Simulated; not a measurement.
# TiBr₄: crystal structure

TiBr₄ in the monoclinic space group P2₁/c, with a = 10.499 Å, b = 7.016 Å, c = 10.515 Å and β = 101.7°. Cell and atoms were relaxed with r²SCAN.

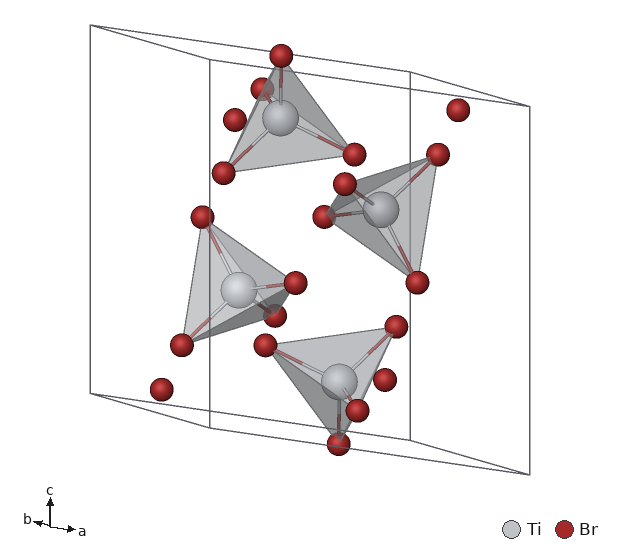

The Ti atoms sit inside the shaded polyhedra. The frame is the conventional cell. Atoms beyond the cell are drawn where they complete the neighbours of those inside.

Around each Ti lie four Br, at the corners of a regular tetrahedron, 2.32–2.33 Å away. No two TiBr₄ tetrahedra have an atom in common. Each Br is bound to one Ti. The bonds drawn end within small groups of atoms, which aren't bound to one another.

With 4 formula units in a cell of 758.4 Å³ the density is 3.22 g/cm³. The run says nothing on whether this crystal structure is the stable one.

Measured cost: 2 min on 4 threads of Intel Xeon Platinum 8375C at 2.90GHz (Ice Lake), shared host (cell relaxation, r2SCAN, TiBr4, 20 atoms, k-mesh 3×4×3, cutoff 500 eV).
